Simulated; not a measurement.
# MnGe (doublet): from a generated start to a stationary point

Aim: relax a generated start of MnGe (doublet) and see which bonds hold.

Program: an electronic-structure code, Gaussian basis. Level of theory: UKS PBE0/def2-TZVP. These are calculated values, not measurements.

## Step 1: Starting geometry

2 atoms, charge 0, spin multiplicity 2.

Atoms are counted from 1 here; the program's logs count them from 0.

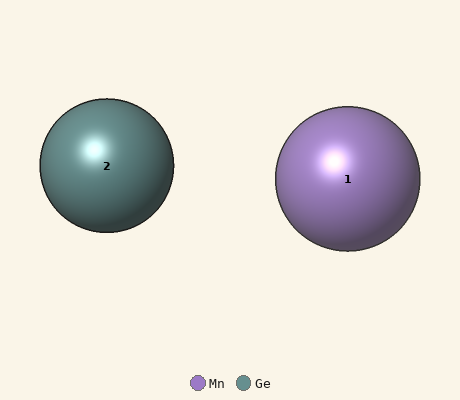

The starting geometry (manganese light purple, germanium teal); atoms are numbered from 1 in the order of the file.

Geometry (Å):

```xyz
2

Mn    0.0000    0.0000    0.0000
Ge    0.0000    0.0000    2.5900
```

The start is set by covalent radii. Sticks and bond lists go by distance. No spin-orbit coupling is included. 

## Step 2: Relaxation

The input, in.yaml:

```yaml
crystal:
  periodic: [false, false, false]
  atoms:
    - {symbol: Mn, position_ang: [0.000000, 0.000000, 0.000000]}
    - {symbol: Ge, position_ang: [0.000000, 0.000000, 2.590000]}
basis:
  gaussian: {orbitals: def2-TZVP}
magnetization: {spin_polarized: true, initial_magnetization: 1}
hamiltonian: {xc: pbe0}
relax: {f_tol: 0.004, max_steps: 80}
```

On the command line:

```
dft run in.yaml --threads 1 --pin off --events-out ev --progress --plain --max-ram 2176MiB
```

The program printed:

```text
Functional definition: PBE0
  name "PBE0"
  cite "Adamo & Barone, J. Chem. Phys. 110, 6158 (1999) doi:10.1063/1.478522"
  cite "Perdew, Burke & Ernzerhof, Phys. Rev. Lett. 77, 3865 (1996) doi:10.1103/PhysRevLett.77.3865"
  parent pbe
  parameter a = 0.25
  parameter kappa = 0.804
  parameter beta = 0.06672455060314922
  exchange = (1 - a)*pbe_x(kappa = kappa, mu = beta*pi^2/3) + a*exact_x
  correlation = pbe_c(beta = beta)
775 factors; integrals over basis functions are off by at most 2.9e-4 eV
mean field evaluation 1: about -87730.4605 eV, gradient 1.7e2 eV
mean field evaluation 2: about -87155.0731 eV, gradient 4.1e2 eV
mean field evaluation 4: about -87701.3409 eV, gradient 1.9e2 eV
mean field evaluation 8: about -87821.2906 eV, gradient 3.9e0 eV
mean field evaluation 16: about -87822.6205 eV, gradient 2.6e-1 eV
mean field evaluation 32: about -87785.5583 eV, gradient 7.0e1 eV
mean field evaluation 64: about -87822.6261 eV, gradient 3.3e-5 eV
mean field evaluation 96: about -87675.0532 eV, gradient 2.1e2 eV
mean field evaluation 128: about -87821.1898 eV, gradient 4.3e-1 eV
mean field evaluation 160: about -87822.6239 eV, gradient 1.9e-1 eV
mean field -87822.62609244 eV, -3227.4219805833 hartree, gradient 2.6e-5 eV, S^2 4.097080; 8 other end points of the search recorded, 0 dependent functions left out
the calculation of the forces begins
reference -87822.62611970 eV, -3227.4219815851 hartree; 29, 28 occupied and 64, 65 virtual orbitals, 775 factors
relax step   1: F+E_penalty+E_count = -87822.62609244 eV  Δ(F+E_penalty+E_count) = +0.000e0 eV  max|allowed force component| = 1.247e0 eV/Å  Δτ_max = 0.0000 Å  (619 SCF iters, accepted)
these checks for a lower state are left out or cut short: starts, cluster_reference, orbital_swaps, neighbouring_geometries, increment
775 factors; integrals over basis functions are off by at most 3.7e-4 eV
mean field evaluation 192: about -87822.7281 eV, gradient 3.3e0 eV
mean field -87822.79915962 eV, -3227.4283406846 hartree, gradient 1.4e-5 eV, S^2 3.934481; 1 other end points of the search recorded, 0 dependent functions left out
the calculation of the forces begins
reference -87822.79918663 eV, -3227.4283416772 hartree; 29, 28 occupied and 64, 65 virtual orbitals, 775 factors
relax step   2: F+E_penalty+E_count = -87822.79915962 eV  Δ(F+E_penalty+E_count) = -1.731e-1 eV  max|allowed force component| = 5.614e-1 eV/Å  Δτ_max = 0.0912 Å  (155 SCF iters, accepted)
these checks for a lower state are left out or cut short: starts, cluster_reference, orbital_swaps, neighbouring_geometries, increment
775 factors; integrals over basis functions are off by at most 4.4e-4 eV
mean field evaluation 224: about -87821.6034 eV, gradient 2.9e0 eV
mean field -87822.81737022 eV, -3227.4290099118 hartree, gradient 1.1e-5 eV, S^2 3.763215; 1 other end points of the search recorded, 0 dependent functions left out
the calculation of the forces begins
reference -87822.81739701 eV, -3227.4290108964 hartree; 29, 28 occupied and 64, 65 virtual orbitals, 775 factors
relax step   3: F+E_penalty+E_count = -87822.81737022 eV  Δ(F+E_penalty+E_count) = -1.821e-2 eV  max|allowed force component| = 3.641e-1 eV/Å  Δτ_max = 0.0657 Å  (170 SCF iters, accepted)
these checks for a lower state are left out or cut short: starts, cluster_reference, orbital_swaps, neighbouring_geometries, increment
775 factors; integrals over basis functions are off by at most 4.1e-4 eV
mean field -87822.82513097 eV, -3227.4292951141 hartree, gradient 3.2e-5 eV, S^2 3.823779; 1 other end points of the search recorded, 0 dependent functions left out
the calculation of the forces begins
reference -87822.82515784 eV, -3227.4292961016 hartree; 29, 28 occupied and 64, 65 virtual orbitals, 775 factors
relax step   4: F+E_penalty+E_count = -87822.82513097 eV  Δ(F+E_penalty+E_count) = -7.761e-3 eV  max|allowed force component| = 1.207e-2 eV/Å  Δτ_max = 0.0212 Å  (162 SCF iters, accepted)
these checks for a lower state are left out or cut short: starts, cluster_reference, orbital_swaps, neighbouring_geometries, increment
775 factors; integrals over basis functions are off by at most 4.1e-4 eV
mean field evaluation 256: about -87821.6626 eV, gradient 1.0e-4 eV
mean field -87822.82514052 eV, -3227.4292954652 hartree, gradient 2.6e-5 eV, S^2 3.825903; 1 other end points of the search recorded, 0 dependent functions left out
the calculation of the forces begins
reference -87822.82516739 eV, -3227.4292964527 hartree; 29, 28 occupied and 64, 65 virtual orbitals, 775 factors
relax step   5: F+E_penalty+E_count = -87822.82514052 eV  Δ(F+E_penalty+E_count) = -9.552e-6 eV  max|allowed force component| = 2.127e-4 eV/Å  Δτ_max = 0.0008 Å  (115 SCF iters, accepted)
775 factors; integrals over basis functions are off by at most 4.1e-4 eV
mean field evaluation 288: about -87780.2149 eV, gradient 9.5e1 eV
mean field evaluation 320: about -87822.8251 eV, gradient 5.0e-5 eV
mean field evaluation 352: about -87809.4705 eV, gradient 9.2e1 eV
mean field evaluation 384: about -87821.5667 eV, gradient 4.8e-1 eV
mean field evaluation 416: about -87822.3007 eV, gradient 7.6e0 eV
mean field evaluation 448: about -87822.7843 eV, gradient 2.9e0 eV
mean field -87822.82514052 eV, -3227.4292954652 hartree, gradient 2.6e-5 eV, S^2 3.825903; 13 other end points of the search recorded, 0 dependent functions left out
the calculation of the forces begins
reference -87822.82516739 eV, -3227.4292964527 hartree; 29, 28 occupied and 64, 65 virtual orbitals, 775 factors
Total energy: -87822.82516739 eV, -3227.4292964527 hartree
Atom 0 at    -0.000000    -0.000000     0.134990 Å, force    -0.000000     0.000000    -0.000213 eV/Å
Atom 1 at     0.000000     0.000000     2.455010 Å, force    -0.000000     0.000000     0.000213 eV/Å
Dipole moment:     0.000000     0.000000    -0.649752 e Å
```

It took 1.9 min on 1 thread of Arm Neoverse V2, shared host; peak memory 0.32 GiB.

Relaxation path:

| step | energy from step 1 (eV) | largest force component (eV/Å) |
| --- | --- | --- |
| 1 | 0.0000 | 1.2473 |
| 2 | -0.1731 | 0.5614 |
| 3 | -0.1913 | 0.3641 |
| 4 | -0.1990 | 0.0121 |
| 5 | -0.1990 | 0.0002 |

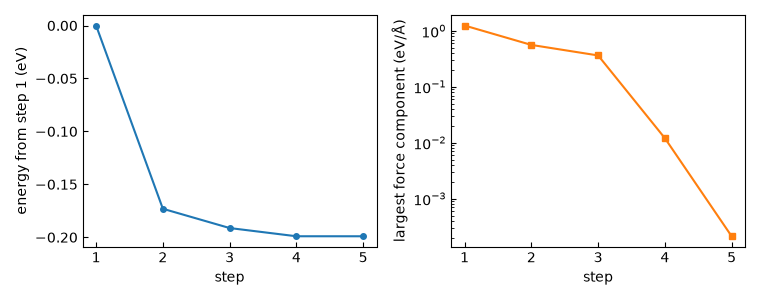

Energy and force, step by step.

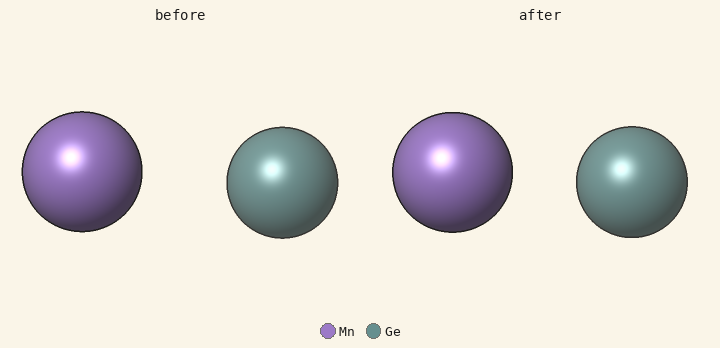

Before and after, at one scale.

The bond:

| bond | before (Å) | after (Å) | change (Å) |
| --- | --- | --- | --- |
| Mn1–Ge2 | 2.590 | 2.320 | -0.270 |

Mulliken charges at the end point, from the report:

| atom | value (e) |
| --- | --- |
| Mn1 | 0.22 |
| Ge2 | -0.22 |

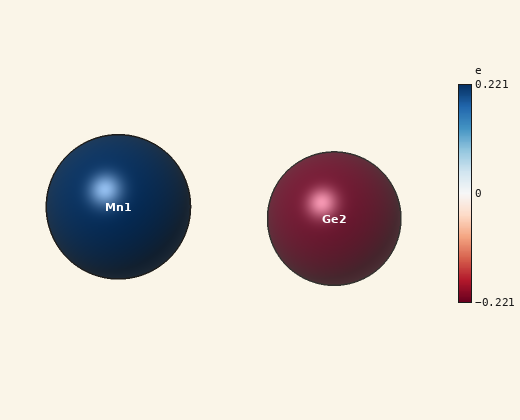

Mulliken charges at the end point, from the report, as colours on the atoms.

At the end: Bond lengths: Mn1–Ge2 2.320 Å.

## Step 3: Summary of results

| quantity | value |
| --- | --- |
| steps | 5 |
| energy gained | 0.199 eV |
| shift from the start (rms) | 0.135 Å |
| total energy | -87822.8252 eV |
| dipole moment | 3.12 D |
| ⟨S²⟩ | 3.826 |

**Reading.** The bonds of the start are those of the end. Mn1–Ge2 went from 2.590 to 2.320 Å. The determinant is spin-contaminated (excess 3.08). No vibrations were run, so this is a stationary point, not a proven minimum, and this spin need not be the ground state's.
